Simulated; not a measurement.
# La2Al2Ge: what the electrons do

Space group Cmcm; the calculation finds a residual pressure of about −2 GPa at this fixed cell. The cell comes from a database of computed structures, not from a measurement.

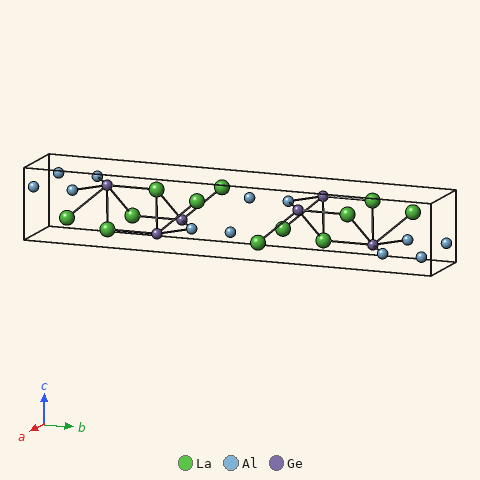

The conventional cell.

Input

```
crystal:
  lattice:
    - [4.16475829, 0.0, 0.0]
    - [0.0, 0.0, -4.57905973]
    - [-2.082379145, 13.54036363, 0.0]
  atoms:
    - { symbol: La, position: [0.79504924, 0.25, 0.59009848] }
    - { symbol: La, position: [0.20495076, 0.75, 0.40990152] }
    - { symbol: La, position: [0.42509428, 0.25, 0.85018856] }
    - { symbol: La, position: [0.57490572, 0.75, 0.14981144] }
    - { symbol: Al, position: [0.11879088, 0.25, 0.23758176] }
    - { symbol: Al, position: [0.88120912, 0.75, 0.76241824] }
    - { symbol: Al, position: [0.02347439, 0.25, 0.04694878] }
    - { symbol: Al, position: [0.97652561, 0.75, 0.95305122] }
    - { symbol: Ge, position: [0.67348051, 0.25, 0.34696102] }
    - { symbol: Ge, position: [0.32651949, 0.75, 0.65303898] }
basis:
  ecutwfc: 420
  fft_grid_basis: typed
kpoints:
  mp_grid: { grid: [8, 8, 8] }
hamiltonian:
  xc: pbesol
  pseudopotentials: { kind: paw }
scf:
  occupations: { method: gaussian, width: 0.05 }
output:
  forces: true
  stress: true
  eigenvalues: true
  bader: true
  write_density: true
  volumetric_format: npy
  elf: true
```

Launched as:

```sh
dft run input.yaml --threads 2 --pin off --max-ram 4096MiB --backend cpu --events-out ev --progress --plain --runs-dir out
```

The picture shows the conventional cell (a = 4.16 Å, b = 27.08 Å, c = 4.58 Å, α = 90.00°, β = 90.00°, γ = 90.00°).

The calculation used DFT PBEsol, scalar-relativistic, plane waves, PAW.

Core electrons are frozen (PAW), so the maps are meaningful between the atoms, not at the nuclei.

### 1. Bonding charge

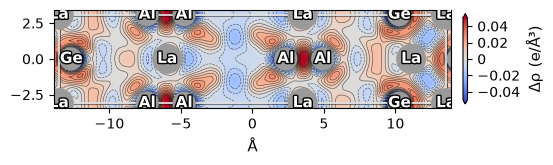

Deformation density (self-consistent density less superposed neutral spherical atoms): a map on the (101) plane of the conventional cell, with grey discs over the atomic cores. Cores are masked to 1.0 Å (La), 0.8 Å (Al) and 0.8 Å (Ge).

**Where does charge go when the atoms form this crystal?**

Al–Ge (2.56 Å): Δρ is +0.06 e/Å³ at the midpoint (this contact isn't in the plane drawn).
- Al–Al (2.58 Å): Δρ is +0.06 e/Å³ at the midpoint.
- Ge–La (3.21 Å): Δρ is +0.018 e/Å³ at the midpoint.
- Al–La (3.27 Å): Δρ is about zero at the midpoint.
- Over the whole cell, outside the masked cores, the largest gain, 0.06 e/Å³, lies 1.2 Å from a germanium nucleus and 1.4 Å from an aluminium one, and the largest loss lies at the edge of the masked core of Ge.
- The rearranged charge, half the integral of |Δρ|, is about 0.17 e an atom.
- Bader charges: La +1.13, Al −0.51 to +0.11 and Ge −1.87 e. Among metals such charges hang on how the charge between the atoms is shared out.

### 2. States by energy

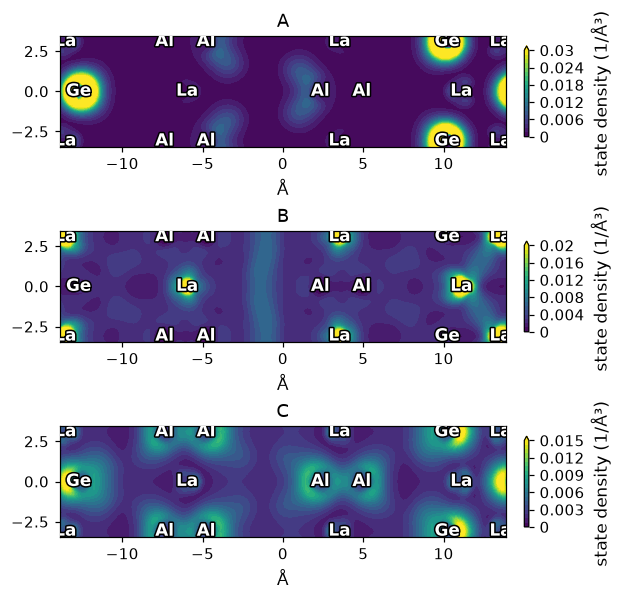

La2Al2Ge: densities of the states in three energy windows, on the (101) plane of the conventional cell.

**The windows, about the Fermi level, are −9.2 to −7.8 eV, −4.6 to −2.3 eV and 0.0 to +1.2 eV. Which panel shows which?**

Panel A: −9.2 to −7.8 eV, a separate group of bands, mainly Ge 4s (55 %), Al 3p (10 %) and La 5d (10 %).
Panel B: 0.0 to +1.2 eV, the empty states just over the Fermi level, mainly La 5d (55 %), La 4f (20 %) and Al 3p (15 %) (semilocal functionals place f levels too near the Fermi level).
Panel C: −4.6 to −2.3 eV, the middle third of the occupied valence band, mainly Ge 4p (25 %), Al 3p (25 %) and La 5d (20 %).
The characters are Löwdin shares on a minimal set of atomic orbitals. At the bottom of an sp band the diffuse p orbitals of such a set take a share of s-like charge between the atoms, so the p share there is overstated.

### 3. Change of volume

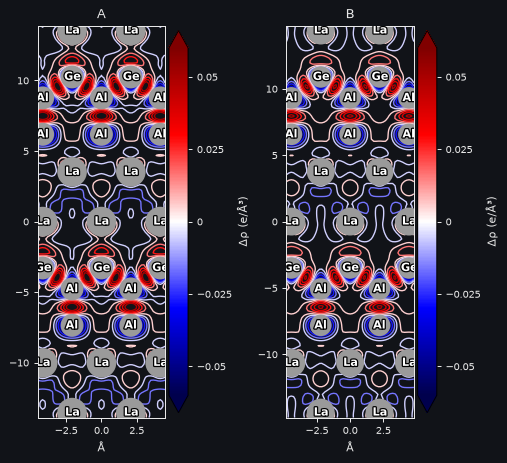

La2Al2Ge: deformation density on the (001) plane of the conventional cell at two volumes, with the same fractional coordinates and one colour scale. Grey discs cover the cores.

**Which panel is the larger cell, by how much, and what changes?**

B is the larger cell: B has 120 % of the volume of A.
- From A to B, Al–Ge goes from 2.56 to 2.72 Å, and Δρ at its midpoint from +0.06 to +0.05 e/Å³.
- From A to B, Al–Al goes from 2.58 to 2.74 Å, and Δρ at its midpoint from +0.06 to +0.05 e/Å³.
- From A to B, Ge–La goes from 3.21 to 3.41 Å, and Δρ at its midpoint from +0.018 to +0.013 e/Å³.
- The pressure is −2.2 GPa in A and −9.6 GPa in B.
- The rearranged charge is 0.17 e an atom in A and 0.17 e in B.
- The scaled cell isn't relaxed: forces reach 0.4 eV/Å.

### 4. Putting it together

The two pressures give a mean stiffness −ΔP/Δln V of about 41 GPa over this range, with the atoms held at their fractional positions.

Run times: 3.1 min (base cell), 110 s (state densities) and 3.4 min (scaled cell), on 2 threads of Arm Neoverse N1, on a shared host.
